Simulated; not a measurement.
Single-point calculation, with input and output: Fe₃Co

The run: single-point calculation of Fe₃Co (4 atoms in the cell). Method and program: DFT PBEsol, scalar-relativistic, plane waves, PAW, spin-polarised.

The structure derives from a Materials Project entry. Figures and captions count atoms from 1; the log counts them from 0 in places.

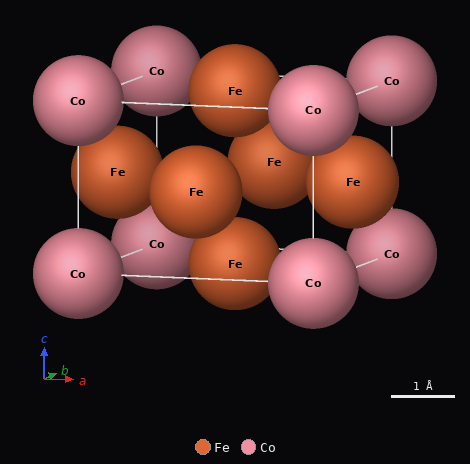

**Figure 1.** The structure (spheres-only view of the cell of the calculation, seen slightly off an axis).

Input
```yaml
crystal:
  lattice:
    - [3.9673711678, 0.0, 0.0]
    - [0.0, 3.9673711678, 0.0]
    - [0.0, 0.0, 2.791118762]
  atoms:
    - { symbol: Fe, position: [0.5, 0.5, 0.0], spin: 2.48 }
    - { symbol: Fe, position: [0.5, 0.0, 0.5], spin: 2.8 }
    - { symbol: Fe, position: [0.0, 0.5, 0.5], spin: 2.8 }
    - { symbol: Co, position: [0.0, 0.0, 0.0], spin: 1.97 }
basis:
  ecutwfc: 420
kpoints:
  mp_grid: { grid: [12, 12, 18] }
hamiltonian:
  xc: pbesol
scf:
  occupations: { method: gaussian, width: 0.15 }
output:
  forces: true
  stress: true
  eigenvalues: true
  populations: true
magnetization:
  spin_polarized: true
```

Command:
```bash
dft run input.yaml --threads 1 --pin off --max-ram 2560MiB --backend cpu --events-out ev --progress --plain --runs-dir out
```

The program's output
```
Engine: dft, x86_64-unknown-linux-gnu
Pseudopotentials: kind: paw
Pseudopotential: Fe, paw, valence charge 16, recommended cutoff 420 eV (normal), Fe.paw
Pseudopotential: Co, paw, valence charge 17, recommended cutoff 420 eV (normal), Co.paw
Functional definition: PBEsol
  exchange = pbesol_x
  correlation = pbesol_c
Crystal: 4 atoms, lattice volume = 43.932 Å³
Basis set: ecut = 420 eV, 865 PW (Γ), exchange–correlation on 54×54×40 points (8 copies of the dense FFT grid, shifted against one another)
Bands: 46, of which v1, the nominal top of the filled ones, is band 33 counted from 1 (32 counted from 0)
Symmetry: 16 space group operations
Space group: P4/mmm (ITA 123), of the structure as read, at distance tolerance 3.5e-5 Å
Magnetic group: BNS 123.339 (UNI 999), of the structure as read, at distance tolerance 3.5e-5 Å
k-points: 280 of 2592
Non-local potential: Fe, projectors of the file, l = 0: 3, l = 1: 2, l = 2: 3, l = 3: 1
Non-local potential: Co, projectors of the file, l = 0: 3, l = 1: 2, l = 2: 3, l = 3: 1
PAW form: soft (Blöchl's): semilocal exchange-correlation on the pseudo side does not see the compensation charge
PAW frozen core: Fe, regenerated for the run's functional, and the local potential with it (the file was generated under x = pbe(κ = 0.804, μ = 0.2195149727645171), c = pbe(β = 0.06672455060314922))
PAW frozen core: Co, regenerated for the run's functional, and the local potential with it (the file was generated under x = pbe(κ = 0.804, μ = 0.2195149727645171), c = pbe(β = 0.06672455060314922))
PAW one-centre angular grid: Fe, 590 points (default); XC on 64 Gauss nodes
PAW one-centre angular grid: Co, 590 points (default); XC on 64 Gauss nodes
Initial density: superposition of atomic densities (chi_scale 0.1, normalization cell)
Starting moments: Σ|m| = 10.05 μB on 4 of 4 sites
Initial wavefunctions: pseudopotential atomic-orbital guess
Functional: x = pbesol(κ = 0.804, μ = 0.12345679012345678), c = pbesol(β = 0.046)
SCF iter   1: F=—  HF=-18439.818517 eV  |F-HF|=—  |Δ(HF+E_count)|=         —  Δρ=8.71e-2 (↑7.98e-2 ↓8.71e-2)  dr2=6.62e0  dr2_m=4.04e-1  M=8.703 μB ∫|m|=8.808 μB  β_m=0.30  ethr=3.10e-3  ⟨swp⟩=5.1  Hψ=81590  notcnv=0  defer=414
Mixer restart at iter 1: flushing history
preconditioner: auto → Kerker (q_TF=auto, 2.912 Å⁻¹)  [metal: Δε(μ)=0.008 eV  Ē_g=8.820 eV  σ=0.150 eV  W_gap=0.03  n_scr=18 (ndim 8)  ℏωp=32.2 eV  f_vac=0.000  D(μ)=3.32/eV (n_scr^D=38)]
spin=Collinear: Kerker preconditioning applied to the charge; magnetization (m = ρ↑ − ρ↓) channel mixes plain (no charge-response kernel on spin).
SCF iter   2: F=—  HF=-18437.532063 eV  |F-HF|=—  |Δ(HF+E_count)|=    2.29e0  Δρ=4.63e-2 (↑1.55e-2 ↓4.63e-2)  dr2=7.62e-1  dr2_m=2.41e-1  M=9.070 μB ∫|m|=9.249 μB  β_m=0.37  ethr=3.10e-3  ⟨swp⟩=2.6  Hψ=44434  notcnv=0  defer=2536
SCF iter   3: F=—  HF=-18438.394413 eV  |F-HF|=—  |Δ(HF+E_count)|=   8.62e-1  Δρ=1.99e-2 (↑1.95e-2 ↓1.99e-2)  dr2=3.86e-2  dr2_m=1.32e-1  M=9.146 μB ∫|m|=9.416 μB  β_m=0.62  ethr=1.17e-3  ⟨swp⟩=2.0  Hψ=32259  notcnv=0  defer=2536
SCF iter   4: F=—  HF=-18439.467089 eV  |F-HF|=—  |Δ(HF+E_count)|=    1.07e0  Δρ=1.65e-2 (↑1.65e-2 ↓1.30e-2)  dr2=1.71e-1  dr2_m=2.14e-2  M=9.076 μB ∫|m|=9.443 μB  β_m=0.68  ethr=5.93e-5  ⟨swp⟩=2.1  Hψ=50148  notcnv=0  defer=2543
SCF iter   5: F=—  HF=-18439.604761 eV  |F-HF|=—  |Δ(HF+E_count)|=   1.38e-1  Δρ=1.23e-2 (↑1.23e-2 ↓3.15e-3)  dr2=6.22e-2  dr2_m=1.10e-2  M=9.067 μB ∫|m|=9.459 μB  β_m=0.68  ethr=5.93e-5  ⟨swp⟩=2.0  Hψ=51007  notcnv=0  defer=2542
SCF iter   6: F=—  HF=-18439.632204 eV  |F-HF|=—  |Δ(HF+E_count)|=   2.74e-2  Δρ=1.75e-3 (↑1.75e-3 ↓1.22e-3)  dr2=1.54e-3  dr2_m=4.41e-4  M=9.014 μB ∫|m|=9.420 μB  β_m=0.84  ethr=5.93e-5  ⟨swp⟩=2.0  Hψ=43006  notcnv=0  defer=2557
SCF iter   7: F=—  HF=-18439.633916 eV  |F-HF|=—  |Δ(HF+E_count)|=   1.71e-3  Δρ=1.37e-3 (↑1.19e-3 ↓1.37e-3)  dr2=1.63e-3  dr2_m=1.61e-4  M=9.014 μB ∫|m|=9.429 μB  β_m=0.85  ethr=2.36e-6  ⟨swp⟩=2.0  Hψ=44554  notcnv=0  defer=2555
SCF iter   8: F=—  HF=-18439.633830 eV  |F-HF|=—  |Δ(HF+E_count)|=   8.66e-5  Δρ=6.92e-4 (↑5.71e-4 ↓6.92e-4)  dr2=5.35e-4  dr2_m=1.83e-5  M=9.011 μB ∫|m|=9.426 μB  β_m=0.79  ethr=2.36e-6  ⟨swp⟩=2.3  Hψ=34168  notcnv=0  defer=2557
SCF iter   9: F=—  HF=-18439.633742 eV  |F-HF|=—  |Δ(HF+E_count)|=   8.72e-5  Δρ=4.22e-4 (↑4.22e-4 ↓3.12e-4)  dr2=1.46e-4  dr2_m=5.81e-6  M=9.010 μB ∫|m|=9.425 μB  β_m=0.76  ethr=8.23e-7  ⟨swp⟩=2.2  Hψ=36556  notcnv=0  defer=2557
SCF iter  10: F=—  HF=-18439.633773 eV  |F-HF|=—  |Δ(HF+E_count)|=   3.08e-5  Δρ=1.89e-4 (↑1.03e-4 ↓1.89e-4)  dr2=1.88e-5  dr2_m=2.01e-6  M=9.007 μB ∫|m|=9.423 μB  β_m=0.88  ethr=2.24e-7  ⟨swp⟩=2.0  Hψ=33755  notcnv=0  defer=2557
SCF iter  11: F=—  HF=-18439.633778 eV  |F-HF|=—  |Δ(HF+E_count)|=   4.59e-6  Δρ=4.30e-5 (↑4.30e-5 ↓2.71e-5)  dr2=9.53e-7  dr2_m=1.49e-7  M=9.007 μB ∫|m|=9.423 μB  β_m=0.91  ethr=2.90e-8  ⟨swp⟩=2.1  Hψ=42537  notcnv=0  defer=2557
SCF iter  12: F=—  HF=-18439.633778 eV  |F-HF|=—  |Δ(HF+E_count)|=   4.38e-8  Δρ=2.96e-5 (↑2.96e-5 ↓1.55e-5)  dr2=5.66e-7  dr2_m=3.41e-8  M=9.008 μB ∫|m|=9.423 μB  β_m=0.84  ethr=1.47e-9  ⟨swp⟩=2.0  Hψ=43190  notcnv=0  defer=2557
SCF iter  13: F=—  HF=-18439.633778 eV  |F-HF|=—  |Δ(HF+E_count)|=   8.42e-8  Δρ=1.17e-5 (↑8.91e-6 ↓1.17e-5)  dr2=1.15e-7  dr2_m=6.54e-9  M=9.008 μB ∫|m|=9.423 μB  β_m=0.79  ethr=8.71e-10  ⟨swp⟩=2.0  Hψ=33562  notcnv=0  defer=2557
SCF iter  14: F=—  HF=-18439.633778 eV  |F-HF|=—  |Δ(HF+E_count)|=   7.21e-9  Δρ=2.36e-6 (↑1.00e-6 ↓2.36e-6)  dr2=2.48e-9  dr2_m=5.82e-10  M=9.008 μB ∫|m|=9.423 μB  β_m=0.83  ethr=1.76e-10  ⟨swp⟩=1.8  Hψ=30810  notcnv=0  defer=2557
SCF iter  15: F=-18439.633778 eV  HF=-18439.633778 eV  |F-HF|=7.93e-10  |Δ(HF+E_count)|=  1.56e-10  Δρ=9.83e-7 (↑4.40e-7 ↓9.83e-7)  dr2=8.89e-10  dr2_m=5.57e-11  M=9.008 μB ∫|m|=9.423 μB  ethr=3.81e-12  ⟨swp⟩=6.7  Hψ=101609  notcnv=0
SCF 1 converged in 15 iterations: F = -18439.633778 eV  dr2 = 8.89e-10
  greatest PAW one-centre occupation: 1.002 electrons in one spin orbital (limit 2), on the Fe atom at site 1 (counted from 0), in its partial waves of l = 1
```

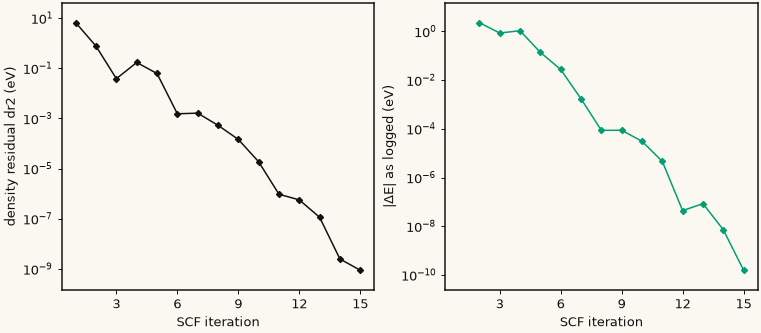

**Figure 2.** Convergence of the self-consistent field: density residual dr2 and size of the energy change against the SCF iteration. The residual comes down, with one marked jump up, by a factor of about 4, at step 4.

```
SCF converged after 15 iterations
Magnetization: 9.0075 μB (37.0038 up, 27.9962 down)
Absolute magnetization: 9.4240 μB (∫|ρ↑−ρ↓|, with the PAW one-centre terms)
Spin contamination: 0.1374 ħ² per cell (⟨S²⟩ above its minimum at these occupations)
Per-site moments (μB) at R_I (Å): [(2.264365227221299, 1.0004799934389617), (2.546077143467612, 1.0004799934389617), (2.546077143467611, 1.0004799934389617), (1.7895256037540024, 1.0004799934389617)]
Free energy (F): -18439.633778 eV
Harris-Foulkes:  -18439.633778 eV  (|F-HF|=7.93e-10)
Internal energy: -18439.605852 eV  (E = F + TS)
E sigma→0 (E₀):  -18439.619815 eV
Entropy (-TS):   -0.027925 eV (-6.981 meV/atom)
Fermi energy:    19.111000 eV
--- Per-component energies (eV) ---
  E_band       = -851.761586
  E_kinetic    = 1507.356223
  E_local      = -8925.738678  (includes V_loc(G=0)·N_el)
  E_nonlocal   = 1116.325775
  E_hartree    = 3745.083943
  E_xc         = -509.987491
  E_vxc        = -659.973881  (∫ρ·V_xc dr)
  E_paw        = -5488.123860  (= ΣΔE_a)
  E_vpaw       = -1379.900351  (= ΣTr[D̂ρ^β])
  E_aug_tail   = 0.002687  (compensation charges beyond the density's cutoff)
  E_ewald      = -9885.250476
  E_core_change = 0.726024  (= ΣΔE_core)
  E_smearing   = -0.027925  (= −TS)
  E_closure    = -0.000000  (closes the sum)
  Σ components = -18439.633778   (vs F -18439.633778, Δ=0.00e0)
--- Forces (eV/Å), atoms counted from 1 ---
  atom   1  Fe    -0.00000000     0.00000000     0.00000000
  atom   2  Fe     0.00000000    -0.00000000     0.00000000
  atom   3  Fe    -0.00000000     0.00000000     0.00000000
  atom   4  Co     0.00000000     0.00000000     0.00000000
  max |Σ_I F_I| component: 1.89e-29 eV/Å
--- Stress (GPa, compression-positive) ---
        0.049562       0.000000       0.000000
        0.000000       0.049562       0.000000
        0.000000       0.000000       0.155362
  P = ⅓ Tr σ = 0.0848 GPa (0.848 kbar)
--- Band table (eV; the first three rows and the last of 560) ---
  k-point 0 ↑: bands = ["-76.8724", "-69.0316", "-69.0122", "-68.5802", "-40.2635", "-40.2591", "-40.2591", "-35.2861", "-35.2861", "-35.1961", "-35.1961", "-35.1841", "-35.1451", "-34.6909", "-34.6909", "-34.6864", "10.0447", "13.6364", "13.7534", "13.8111", "13.8421", "15.2957", "15.2957", "16.3696", "16.4221", "16.4221", "17.4455", "17.5115", "17.7723", "17.9318", "17.9594", "18.0854", "18.7485", "18.7485", "18.9153", "19.1733", "19.1733", "19.3366", "19.3366", "26.1552", "26.2720", "28.7147", "28.7147", "28.9080", "34.6182", "34.7254"]
  k-point 1 ↑: bands = ["-76.8724", "-69.0312", "-69.0120", "-68.5802", "-40.2650", "-40.2588", "-40.2588", "-35.2850", "-35.2850", "-35.1947", "-35.1947", "-35.1857", "-35.1474", "-34.6930", "-34.6930", "-34.6896", "10.1110", "13.6791", "13.7999", "13.8394", "13.8736", "15.2888", "15.2888", "16.3878", "16.4204", "16.4204", "17.4540", "17.4938", "17.7792", "17.9330", "17.9703", "18.0744", "18.4272", "18.4272", "18.8955", "18.8980", "18.8980", "19.9342", "19.9342", "26.1634", "26.2798", "28.4237", "28.8420", "28.8420", "34.6357", "35.0805"]
  k-point 2 ↑: bands = ["-76.8720", "-69.0301", "-69.0114", "-68.5803", "-40.2691", "-40.2581", "-40.2581", "-35.2821", "-35.2821", "-35.1902", "-35.1902", "-35.1902", "-35.1539", "-34.6994", "-34.6994", "-34.6989", "10.3082", "13.8017", "13.9236", "13.9354", "13.9659", "15.2696", "15.2696", "16.4166", "16.4166", "16.4422", "17.4368", "17.4789", "17.7989", "17.8658", "17.8658", "17.9365", "18.0024", "18.0461", "18.7065", "18.7065", "18.8368", "20.7012", "20.7012", "26.1907", "26.3060", "27.2824", "29.2130", "29.2130", "34.6889", "35.7815"]
  k-point 279 ↓: bands = ["-74.6750", "-66.0324", "-66.0324", "-65.9276", "-38.1751", "-38.1212", "-38.1212", "-32.5462", "-32.4538", "-32.4538", "-32.3115", "-32.2406", "-32.2303", "-32.0568", "-32.0568", "-32.0155", "14.9635", "15.0351", "15.0351", "15.0897", "16.8713", "17.0768", "17.0768", "17.2716", "19.2528", "19.4319", "19.4319", "19.6103", "19.8127", "19.8350", "20.3596", "20.3596", "20.7489", "20.9338", "20.9338", "20.9793", "21.2548", "21.5966", "21.5966", "21.8871", "27.4699", "27.7873", "27.7873", "28.0086", "37.1887", "37.2671"]
--- Löwdin populations: 4 sites ---
  site symbol       q [e]    m [muB]
     0     Fe     15.8342     2.3185
     1     Fe     15.7617     2.5967
     2     Fe     15.7617     2.5967
     3     Co     16.7246     1.7619
  spilling = 0.014119 (of n_electrons = 65.000000)
```

File populations.tsv
```
# site	symbol	l	j	q_up	q_dn
# orbitals = lowdin
# n_electrons = 65.000000
# spilling = 0.014119
0	Fe	0_3S	-	0.992326	0.992538
0	Fe	0_4S	-	0.447852	0.478154
0	Fe	1_3P	-	2.998232	2.997454
0	Fe	2_3D	-	4.637952	2.289716
1	Fe	0_3S	-	0.992553	0.992980
1	Fe	0_4S	-	0.448795	0.482783
1	Fe	1_3P	-	2.998372	2.997988
1	Fe	2_3D	-	4.739502	2.108734
2	Fe	0_3S	-	0.992553	0.992980
2	Fe	0_4S	-	0.448795	0.482783
2	Fe	1_3P	-	2.998372	2.997988
2	Fe	2_3D	-	4.739502	2.108734
3	Co	0_3S	-	0.992926	0.993039
3	Co	0_4S	-	0.444426	0.489806
3	Co	1_3P	-	2.998682	2.998100
3	Co	2_3D	-	4.807245	3.000412
```

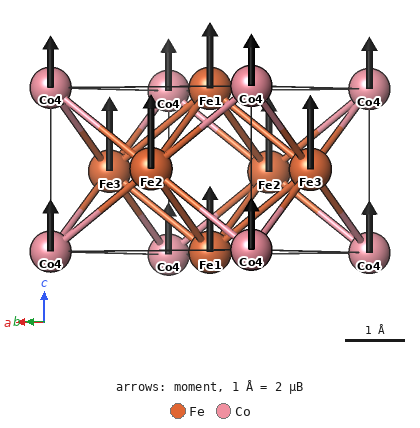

**Figure 3.** Magnetic moments of the sites as black arrows (ball-and-stick view of the cell of the calculation, seen at an oblique angle; atoms are numbered from 1 in the order of the input); small moments hardly show. The run is collinear, so the axis drawn is arbitrary. Site moments: Fe2, Fe3 (2.55 μB); Fe1 (2.26 μB); Co4 (1.79 μB). They are counted near the atoms and needn't add up to the moment of the cell.

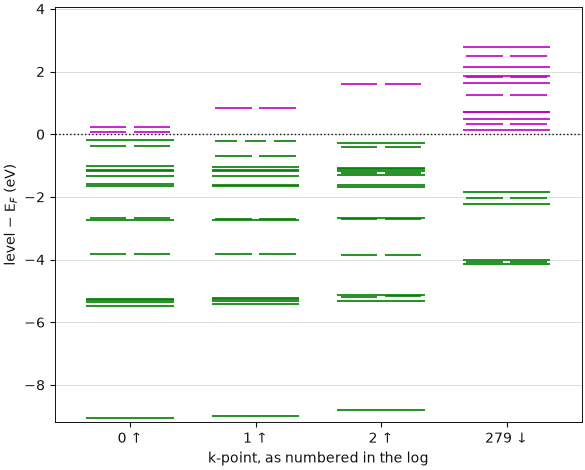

**Figure 4.** Kohn–Sham levels near the Fermi level (dotted) at the few k-points that the log prints; levels within 0.02 eV of each other stand side by side. The system is metallic on the full mesh.

Summary

- outcome: converged
- space group (tolerance 0.01 Å): P4/mmm (123)
- electrons treated: 65
- free energy: −18439.6338 eV
- Fermi energy: 19.111 eV
- gap on the k-point mesh: none (metallic)
- net moment of the cell: 9.01 μB
- integrated absolute moment: 9.42 μB
- pressure: 0.08 GPa
- largest force (length of the vector): under 0.001 eV/Å
- hardware: 1 thread of Intel Xeon @ 2.50GHz (Skylake/Cascade Lake), 192 GiB of memory available, shared host
- wall time: 3.4 min
- peak memory: 1.1 GiB
